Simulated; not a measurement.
**Single-point calculation, with input and output: Au**

Au (4 atoms in the cell), computed with DFT PBE+D3(BJ), scalar-relativistic, plane waves, PAW, no spin polarisation.

The structure derives from an entry of the Crystallography Open Database. It belongs to a series of runs on one base structure; here: band edges of the strained film's bulk.

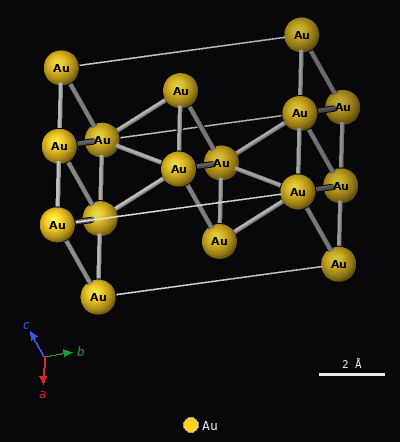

**Figure 1.** The structure as given in the input (ball-and-stick view of the cell of the calculation, seen at an oblique angle). Near neighbours in the crystal (not all of them lie inside the picture): Au has 10 Au at 2.73 to 2.88 Å.

**Input file**
```yaml
crystal:
  lattice:
    - [5.468426982, -6.4367e-06, -0.0100651954]
    - [-2.7342227816, 7.8930046078, -0.005062544]
    - [-1.3699367664, -1.9752168816, 1.5894219406]
  atoms:
    - { symbol: Au, position: [0.0, 0.0, 0.0] }
    - { symbol: Au, position: [0.5, 0.0, 0.0] }
    - { symbol: Au, position: [0.25, 0.5, 0.0] }
    - { symbol: Au, position: [0.75, 0.5, 0.0] }
basis:
  ecutwfc: 420
kpoints:
  mp_grid: { grid: [7, 5, 22] }
hamiltonian:
  xc: pbe
  dispersion: d3bj
scf:
  occupations: { method: gaussian, width: 0.1 }
output:
  forces: true
  stress: true
  eigenvalues: true
  write_density: true
  write_potential: true
  elf: true
  volumetric_format: npy
```

Command:
```bash
dft run input.yaml --threads 8 --pin off --max-ram 20480MiB --backend cpu --events-out ev --progress --plain --runs-dir out
```

**The program's output**
```
Engine: dft, x86_64-unknown-linux-gnu
Pseudopotentials: kind: paw
Pseudopotential: Au, paw, valence charge 19, recommended cutoff 420 eV (normal), Au.paw
Functional definition: PBE
  parameter kappa = 0.804
  parameter beta = 0.06672455060314922
  exchange = pbe_x(kappa = kappa, mu = beta*pi^2/3)
  correlation = pbe_c(beta = beta)
Crystal: 4 atoms, lattice volume = 68.385 Å³
Basis set: ecut = 420 eV, 1329 PW (Γ), exchange–correlation on 80×120×40 points (8 copies of the dense FFT grid, shifted against one another)
Bands: 46, of which v1, the nominal top of the filled ones, is band 38 counted from 1 (37 counted from 0)
Symmetry: 8 space group operations
Space group: P-1 (ITA 2), of the structure as read, at distance tolerance 4.1e-5 Å
k-points: 386 of 770
Non-local potential: Au, projectors of the file, l = 0: 3, l = 1: 2, l = 2: 2, l = 3: 1
PAW form: soft (Blöchl's): semilocal exchange-correlation on the pseudo side does not see the compensation charge
PAW one-centre angular grid: Au, 590 points (default); XC on 64 Gauss nodes
Initial density: superposition of atomic densities (neutral atoms: chi_scale 0, normalization atom), corrected by the library's trained network
Initial wavefunctions: pseudopotential atomic-orbital guess
Functional: x = pbe(κ = 0.804, μ = 0.2195149727645171), c = pbe(β = 0.06672455060314922)
SCF iter   1: F=—  HF=-52599.756639 eV  |F-HF|=—  |Δ(HF+E_count)|=         —  Δρ=1.59e-3  dr2=2.85e-4  ethr=1.77e-3  ⟨swp⟩=5.8  Hψ=57742  notcnv=0  defer=294
preconditioner: auto → Kerker (q_TF=auto, 2.777 Å⁻¹)  [metal: Δε(μ)=0.007 eV  Ē_g=10.852 eV  σ=0.100 eV  W_gap=0.04  n_scr=26 (ndim 8)  ℏωp=29.8 eV  f_vac=0.000  D(μ)=1.03/eV (n_scr^D=4)]
SCF iter   2: F=—  HF=-52599.759799 eV  |F-HF|=—  |Δ(HF+E_count)|=   3.16e-3  Δρ=9.05e-4  dr2=1.06e-4  ethr=3.76e-7  ⟨swp⟩=3.0  Hψ=41061  notcnv=0  defer=362
SCF iter   3: F=—  HF=-52599.760222 eV  |F-HF|=—  |Δ(HF+E_count)|=   4.23e-4  Δρ=7.19e-5  dr2=1.70e-6  ethr=1.39e-7  ⟨swp⟩=2.0  Hψ=25251  notcnv=0  defer=362
SCF iter   4: F=—  HF=-52599.760204 eV  |F-HF|=—  |Δ(HF+E_count)|=   1.81e-5  Δρ=2.14e-5  dr2=1.88e-7  ethr=2.23e-9  ⟨swp⟩=2.7  Hψ=32245  notcnv=0  defer=362
iter 5 did not close the SCF: its close was put off for the readings that it lacked (scf_convergence_deferred on its scf_iter line)
SCF iter   5: F=-52599.760204 eV  HF=-52599.760204 eV  |F-HF|=5.58e-9  |Δ(HF+E_count)|=   8.34e-8  Δρ=6.94e-6  dr2=2.41e-8  ethr=2.47e-10  ⟨swp⟩=2.6  Hψ=28769  notcnv=0  defer=362
SCF iter   6: F=-52599.760204 eV  HF=-52599.760204 eV  |F-HF|=4.37e-11  |Δ(HF+E_count)|=   6.06e-9  Δρ=2.01e-6  dr2=2.04e-9  ethr=3.17e-11  ⟨swp⟩=9.8  Hψ=105719  notcnv=0
SCF 1 converged in 6 iterations: F = -52599.760204 eV  dr2 = 2.04e-9
  greatest PAW one-centre occupation: 1.000 electrons in one spin orbital (limit 2), on the Au atom at site 3 (counted from 0), in its partial waves of l = 0
```

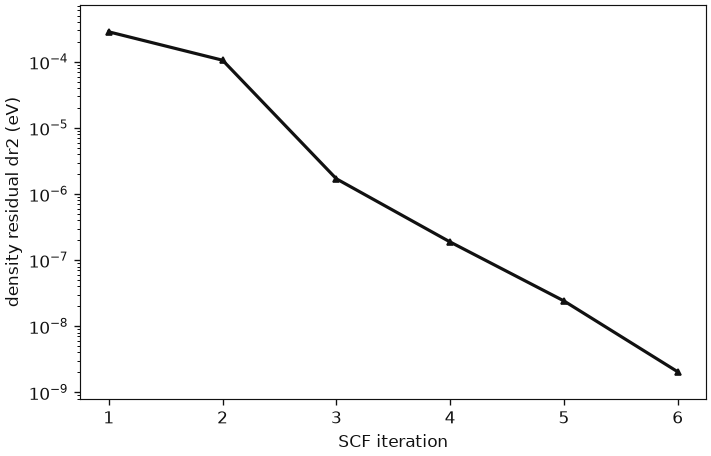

**Figure 2.** Convergence of the self-consistent field: density residual dr2 against the SCF iteration. The residual falls at every step.

```
SCF converged after 6 iterations
Free energy (F): -52599.760204 eV
Harris-Foulkes:  -52599.760204 eV  (|F-HF|=4.37e-11)
Internal energy: -52599.755070 eV  (E = F + TS)
E sigma→0 (E₀):  -52599.757637 eV
Entropy (-TS):   -0.005134 eV (-1.283 meV/atom)
Fermi energy:    20.577888 eV
--- Per-component energies (eV) ---
  E_band       = -835.107176
  E_kinetic    = 2421.672981
  E_local      = -6879.242806  (includes V_loc(G=0)·N_el)
  E_nonlocal   = 296.473900
  E_hartree    = 2937.306736
  E_xc         = -913.338794
  E_vxc        = -1102.754920  (∫ρ·V_xc dr)
  E_paw        = -38826.726168  (= ΣΔE_a)
  E_vpaw       = -1445.877578  (= ΣTr[D̂ρ^β])
  E_aug_tail   = 0.005722  (compensation charges beyond the density's cutoff)
  E_ewald      = -11633.249594
  E_disp       = -2.657047  (pairwise vdW)
  E_smearing   = -0.005134  (= −TS)
  E_closure    = 0.000000  (closes the sum)
  Σ components = -52599.760204   (vs F -52599.760204, Δ=0.00e0)
--- Forces (eV/Å), atoms counted from 1 ---
  atom   1  Au     0.00000000    -0.00000000    -0.00000000
  atom   2  Au     0.00000000     0.00000000     0.00000000
  atom   3  Au     0.00000000    -0.00000000    -0.00000000
  atom   4  Au     0.00000000    -0.00000000     0.00000000
  max |Σ_I F_I| component: 1.77e-28 eV/Å
--- Stress (GPa, compression-positive) ---
       10.155108       0.045878      -0.045447
        0.045878       1.667764      -0.005544
       -0.045447      -0.005544      -0.055124
  P = ⅓ Tr σ = 3.9226 GPa (39.226 kbar)
--- Band table (eV; the first three rows and the last of 386) ---
  k-point 0: bands = ["-84.9169", "-84.9074", "-84.8987", "-84.8987", "-36.5292", "-36.5292", "-36.4594", "-36.3406", "-36.3406", "-36.3050", "-36.3050", "-36.2978", "-36.2655", "-36.2615", "-36.2582", "-36.2547", "10.7044", "13.0060", "13.9716", "13.9716", "14.9097", "14.9097", "15.1322", "15.5203", "15.7067", "16.3121", "16.3121", "16.3168", "16.4370", "17.1046", "17.1046", "17.2539", "17.8078", "17.8745", "18.8488", "18.8912", "18.8912", "19.1604", "22.0311", "22.0311", "22.8933", "26.6187", "26.6187", "30.9220", "30.9220", "33.6991"]
  k-point 1: bands = ["-84.9164", "-84.9075", "-84.8989", "-84.8984", "-36.5322", "-36.5266", "-36.4542", "-36.3450", "-36.3352", "-36.3115", "-36.2991", "-36.2980", "-36.2694", "-36.2629", "-36.2607", "-36.2600", "10.8573", "13.0427", "13.9414", "13.9511", "14.5515", "15.1248", "15.1695", "15.5308", "15.7049", "16.3593", "16.3730", "16.4825", "16.6889", "16.6949", "17.2389", "17.3899", "17.5193", "17.8221", "18.6587", "18.8055", "18.9039", "19.0165", "21.4294", "22.7473", "23.6685", "26.5394", "26.5984", "29.6065", "32.2356", "32.6130"]
  k-point 2: bands = ["-84.9153", "-84.9077", "-84.8991", "-84.8983", "-36.5345", "-36.5250", "-36.4397", "-36.3470", "-36.3309", "-36.3166", "-36.2984", "-36.2953", "-36.2810", "-36.2748", "-36.2680", "-36.2669", "11.3014", "13.1320", "13.8724", "13.9388", "14.2656", "15.1149", "15.3177", "15.5723", "15.6854", "16.3364", "16.4556", "16.5359", "16.6163", "16.8669", "17.1156", "17.2042", "17.8094", "17.8765", "18.1912", "18.6570", "18.6795", "18.8274", "21.0849", "23.4167", "25.4293", "26.0189", "26.6027", "29.4298", "30.8530", "34.0312"]
  k-point 385: bands = ["-84.9107", "-84.9060", "-84.9041", "-84.9005", "-36.4490", "-36.4361", "-36.4267", "-36.4001", "-36.3779", "-36.3605", "-36.3024", "-36.3023", "-36.2867", "-36.2770", "-36.2731", "-36.2664", "12.1771", "13.2633", "14.1721", "14.3551", "15.0174", "15.1533", "15.2921", "15.6178", "15.7915", "15.9657", "16.0664", "16.3399", "16.4274", "16.4936", "16.7622", "17.0237", "17.3607", "17.3639", "17.6639", "17.7257", "18.0172", "18.1899", "21.0272", "23.1365", "25.0944", "25.2379", "29.7418", "32.1491", "33.4931", "34.2795"]
```

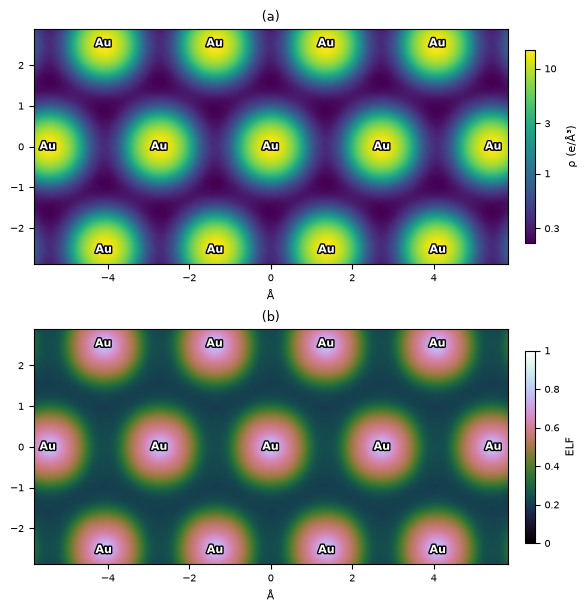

**Figure 3.** (a) valence charge density (pseudo); (b) ELF on the (010) plane of the calculation cell. Atoms in the plane: Au. Au–Au (2.73 Å): ρ at the midpoint is about 0.36 e/Å³; the ELF is about 0.25 at the midpoint (no localised pair between them). Au–Au (2.88 Å): the density is about 0.28 e/Å³ at the midpoint; the ELF is about 0.20 at the midpoint; no shared electron pair. Away from the nuclei the density in this plane falls to 0.22 e/Å³ at its lowest. The strong features right at Au lie inside the PAW spheres (semicore, d or f shells) and say nothing about bonding. The fields are those of the smooth PAW valence density.

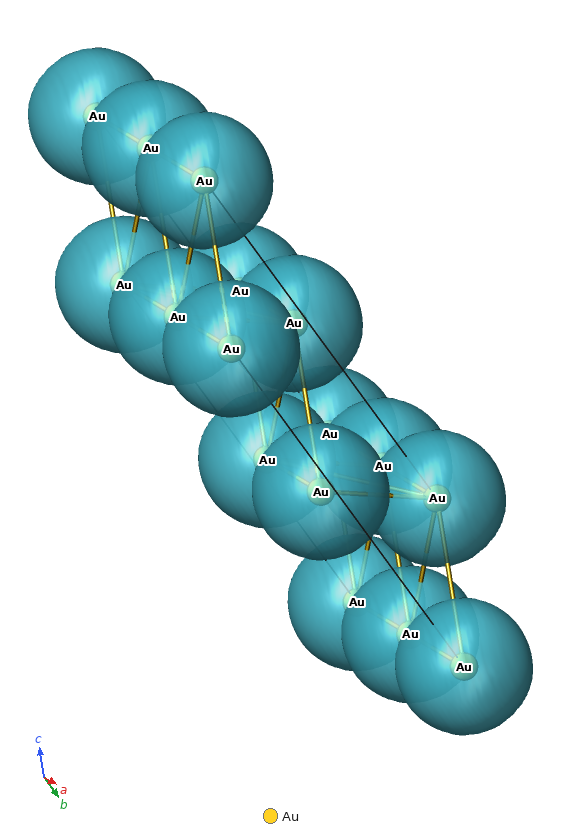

**Figure 4.** Isosurface of the valence electron density at 0.5 e/Å³ (cyan), seen slightly off an axis. Sticks mark near contacts. The outline is the calculation cell. At this value the density breaks into separate islands; it holds about 85 % of the electrons treated as valence (semicore included). It is pinched off along the Au–Au (2.73 Å) and Au–Au (2.87 Å) contacts. On the grid the lowest density along these lines, outside the cores, is 0.36 e/Å³ (Au–Au, 2.73 Å) and 0.3 e/Å³ (Au–Au, 2.87 Å).

**Results in brief**

```json
{"quantity": "outcome", "value": "converged"}
{"quantity": "space group (tolerance 0.01 Å)", "value": "C2/m (12)"}
{"quantity": "electrons treated", "value": "76"}
{"quantity": "free energy", "value": "−52599.7602 eV"}
{"quantity": "Fermi energy", "value": "20.578 eV"}
{"quantity": "gap on the k-point mesh", "value": "none (metallic)"}
{"quantity": "pressure", "value": "3.92 GPa"}
{"quantity": "largest force (length of the vector)", "value": "under 0.001 eV/Å"}
{"quantity": "hardware", "value": "8 threads of Intel Xeon @ 2.70GHz, 189 GiB of memory available, shared host"}
{"quantity": "wall time", "value": "16 s (CPU time 1.9 min)"}
{"quantity": "peak memory", "value": "1.1 GiB"}
```

**Remarks**

Spin–orbit coupling is left out, which matters for Au.
